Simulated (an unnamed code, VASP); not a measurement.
## LiBr in two plane-wave programs

Aim: how closely do two programs agree when they are given the same cell, functional and k mesh?

Program: the unnamed code. Level of theory: plane waves, with VASP 6.6.1 beside it; band structure at PBE0. Results are calculated unless marked as measured.

### 1. The starting structure

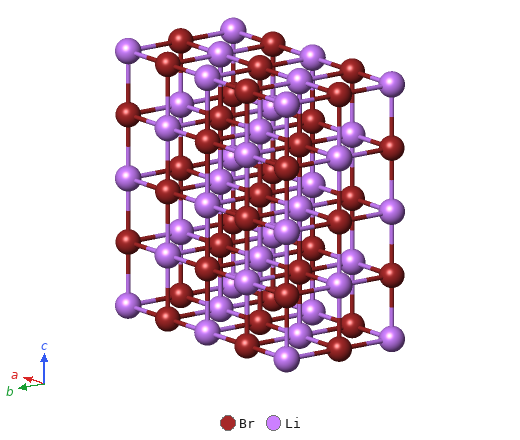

The starting structure, seen from a free direction (bromine red, lithium purple). 2×1×2 cells are drawn. This picture shows the conventional cell, with its axes. Some periodic images of atoms are drawn too.

### 2. VASP: band structure, PBE0

Levels along a path test the potential and the projectors away from the mesh points.

Lines of VASP's logs that name or quote its potential files are left out.

Contents of INCAR:

```
SYSTEM = LiBr
PREC = Accurate
ENCUT = 580
EDIFF = 1E-06
NELM = 100
ISMEAR = 0
SIGMA = 0.03
LREAL = .FALSE.
ALGO = Normal
LHFCALC = .TRUE.
AEXX = 0.25
GGA = PE
LASPH = .TRUE.
NBANDS = 11
PRECFOCK = Fast
HFRCUT = -1
LORBIT = 11
LWAVE = .FALSE.
LCHARG = .FALSE.
KPAR = 4
```

Contents of POSCAR:

```
LiBr
1.0
    0.0000000000      2.7506500000      2.7506500000
    2.7506500000      0.0000000000      2.7506500000
    2.7506500000      2.7506500000      0.0000000000
Br Li
1 1
Direct
    0.5000000000      0.5000000000      0.5000000000
    0.0000000000      0.0000000000      0.0000000000
```

Contents of KPOINTS:

```
Automatic mesh
0
Gamma
5 5 5
0 0 0
```

Contents of KPOINTS_OPT:

```
Line mode
10
Line-mode
Reciprocal
  0.00000000   0.00000000   0.00000000 GAMMA
  0.50000000   0.00000000   0.50000000 X

  0.50000000   0.00000000   0.50000000 X
  0.50000000   0.25000000   0.75000000 W

  0.50000000   0.25000000   0.75000000 W
  0.37500000   0.37500000   0.75000000 K

  0.37500000   0.37500000   0.75000000 K
  0.00000000   0.00000000   0.00000000 GAMMA

  0.00000000   0.00000000   0.00000000 GAMMA
  0.50000000   0.50000000   0.50000000 L

  0.50000000   0.50000000   0.50000000 L
  0.62500000   0.25000000   0.62500000 U

  0.62500000   0.25000000   0.62500000 U
  0.50000000   0.25000000   0.75000000 W

  0.50000000   0.25000000   0.75000000 W
  0.50000000   0.50000000   0.50000000 L

  0.50000000   0.50000000   0.50000000 L
  0.37500000   0.37500000   0.75000000 K

  0.62500000   0.25000000   0.62500000 U
  0.50000000   0.00000000   0.50000000 X
```

The projector-augmented-wave data sets are Br and Li_sv (PBE family, release 64).

The run is started by

```
> mpirun -np 4 vasp_std
```

Numbers of over 12 decimals in the logs are rounded to 6 here.

Output:

```text
[banner, memory and clock lines left out]
running    4 mpi-ranks, on    1 nodes
 distrk:  each k-point on    1 cores,    4 groups
 distr:  one band on    1 cores,    1 groups

 POSCAR found type information on POSCAR BrLi
 POSCAR found :  2 types and       2 ions
 LDA part: xc-table for (Slater+PW92), standard interpolation
 found WAVECAR, reading the header
 POSCAR, INCAR and KPOINTS ok, starting setup
 FFT: planning ... GRIDC
 FFT: planning ... GRID_SOFT
 FFT: planning ... GRID
 HFRCUT set to (new)   10.749439
 reading WAVECAR
 the WAVECAR file was read successfully
 initial charge from wavefunction
 entering main loop
       N       E                     dE             d eps       ncg     rms          rms(c)
DAV:   1    -0.810898017646E+01   -0.81090E+01   -0.67261E-01   303   0.572E+00    0.108E+00
DAV:   2    -0.811578123599E+01   -0.68011E-02   -0.16876E-02   241   0.103E+00    0.734E-01
DAV:   3    -0.811383562049E+01    0.19456E-02   -0.95977E-04   251   0.262E-01    0.447E-01
DAV:   4    -0.811319899860E+01    0.63662E-03   -0.49809E-04   361   0.140E-01    0.268E-01
DAV:   5    -0.811304008366E+01    0.15891E-03   -0.14823E-04   353   0.790E-02    0.160E-01
DAV:   6    -0.811299833177E+01    0.41752E-04   -0.36508E-05   367   0.420E-02    0.948E-02
DAV:   7    -0.811298723877E+01    0.11093E-04   -0.10257E-05   318   0.247E-02    0.556E-02
DAV:   8    -0.811298463523E+01    0.26035E-05   -0.34204E-06   313   0.155E-02    0.323E-02
DAV:   9    -0.811298423608E+01    0.39915E-06   -0.11416E-06   218   0.954E-03
   1 F= -.81129842E+01 E0= -.81129842E+01  d E =-.608158E-28
 Start KPOINTS_OPT (optional k-point list driver)
k-point batch [1-10\100]
       N       E                     dE             ncg
DAV:   1    -0.800734500586E+03   -0.25160E+04      220
DAV:   2    -0.133608568880E+04   -0.53535E+03      256
DAV:   3    -0.138059681262E+04   -0.44511E+02      329
DAV:   4    -0.138140148655E+04   -0.80467E+00      308
DAV:   5    -0.138141308181E+04   -0.11595E-01      315
DAV:   6    -0.138141317815E+04   -0.96341E-04      285
DAV:   7    -0.138141317920E+04   -0.10451E-05      306
DAV:   8    -0.138141317921E+04   -0.72916E-08      226
[...]
k-point batch [91-100\100]
       N       E                     dE             ncg
DAV:   1    -0.930656979815E+03   -0.52008E+04      220
DAV:   2    -0.139274521544E+04   -0.46209E+03      259
DAV:   3    -0.142781964135E+04   -0.35074E+02      315
DAV:   5    -0.142860686178E+04   -0.68547E-02      316
DAV:   6    -0.142860690645E+04   -0.44670E-04      297
DAV:   7    -0.142860690670E+04   -0.24525E-06      317
```

OUTCAR, selected parts (step 2):

```text
ion  position               nearest neighbor table
   1  0.500  0.500  0.500-
   2  0.000  0.000  0.000-

  LATTYP: Found a face centered cubic cell.
 ALAT       =     5.5013000000

 Subroutine GETGRP returns: Found 48 space group operations
 (whereof 48 operations were pure point group operations)

The static configuration has the point symmetry O_h .

 Found     10 irreducible k-points:

   k-points           NKPTS =     10   k-points in BZ     NKDIM =    125   number of bands    NBANDS=     11

   dimension x,y,z NGX =    32 NGY =   32 NGZ =   32
   dimension x,y,z NGXF=    64 NGYF=   64 NGZF=   64

   ENCUT  =  580.0 eV  42.63 Ry    6.53 a.u.   7.64  7.64  7.64*2*pi/ulx,y,z

   NELECT =      10.0000    total number of electrons

 k-points in reciprocal lattice and weights: Automatic mesh
   0.00000000  0.00000000  0.00000000       0.008
   0.20000000  0.00000000  0.00000000       0.064
   0.40000000  0.00000000  0.00000000       0.064
   0.20000000  0.20000000  0.00000000       0.048
   0.40000000  0.20000000  0.00000000       0.192
  -0.40000000  0.20000000  0.00000000       0.192
  -0.20000000  0.20000000  0.00000000       0.096
   0.40000000  0.40000000  0.00000000       0.048
  -0.40000000  0.40000000  0.00000000       0.096
  -0.40000000  0.40000000  0.20000000       0.192

  exchange ACFDT corr.  =         0.00000000  see jH, gK, PRB 81, 115126

 average (electrostatic) potential at core
       1 -59.4394       2 -57.2100

 E-fermi :  -0.6836

 k-point     1 :       0.0000    0.0000    0.0000
  band No.  band energies     occupation
      1     -48.2467      2.00000
      2     -15.5368      2.00000
      3      -0.9104      2.00000
      4      -0.9104      2.00000
      5      -0.9104      2.00000
      6       5.9399      0.00000
      7      11.6451      0.00000
      8      11.6451      0.00000
      9      11.6451      0.00000
     10      13.5866      0.00000
    ...

 k-point     2 :       0.2000    0.0000    0.0000
  band No.  band energies     occupation
      1     -48.2462      2.00000
      2     -15.3687      2.00000
      3      -2.2364      2.00000
      4      -1.0162      2.00000
      5      -1.0162      2.00000
      6       6.9044      0.00000
      7      10.6797      0.00000
      8      10.8348      0.00000
      9      10.8348      0.00000
     10      13.0666      0.00000
    ...

 k-point     3 :       0.4000    0.0000    0.0000
  band No.  band energies     occupation
      1     -48.2455      2.00000
      2     -15.0624      2.00000
      3      -3.8291      2.00000
      4      -1.1748      2.00000
      5      -1.1748      2.00000
      6       6.7159      0.00000
      7       9.4210      0.00000
      8       9.4210      0.00000
      9      12.5783      0.00000
     10      14.8515      0.00000
    ...

  energy-cutoff  :      580.00
  volume of cell :       41.62
      direct lattice vectors                 reciprocal lattice vectors
     0.000000000  2.750650000  2.750650000    -0.181775217  0.181775217  0.181775217
     2.750650000  0.000000000  2.750650000     0.181775217 -0.181775217  0.181775217
     2.750650000  2.750650000  0.000000000     0.181775217  0.181775217 -0.181775217

 POSITION                                       TOTAL-FORCE (eV/Angst)
 -----------------------------------------------------------------------------------
      2.75065      2.75065      2.75065         0.000000      0.000000      0.000000
      0.00000      0.00000      0.00000        -0.000000     -0.000000     -0.000000
 -----------------------------------------------------------------------------------
    total drift:                               -0.000000      0.000000      0.000000

  FREE ENERGIE OF THE ION-ELECTRON SYSTEM (eV)
  ---------------------------------------------------
  free  energy   TOTEN  =        -8.1129842361 eV

  energy  without entropy=       -8.1129842361  energy(sigma->0) =       -8.11298424

 total charge
# of ion       s       p       d       tot
------------------------------------------
    1        1.594   3.347   0.004   4.945
    2        2.003   0.032   0.000   2.035
--------------------------------------------------
tot          3.597   3.379   0.004   6.980

[... 3 further parts left out ...]
```

[end of part 1 of 2]

[Lines on the potential files, build, host, timing and source positions are cut from VASP's logs without a mark.]

[Logs are printed without paths, hosts, clocks, repeated set-up lines and the standing remarks that a program may print on its own settings, such as how far it seeks lower states.]

[Hosts, paths, dates, database ids (printed as entryN), source tags and the programs' standing remarks are cut or masked in the printed files.]
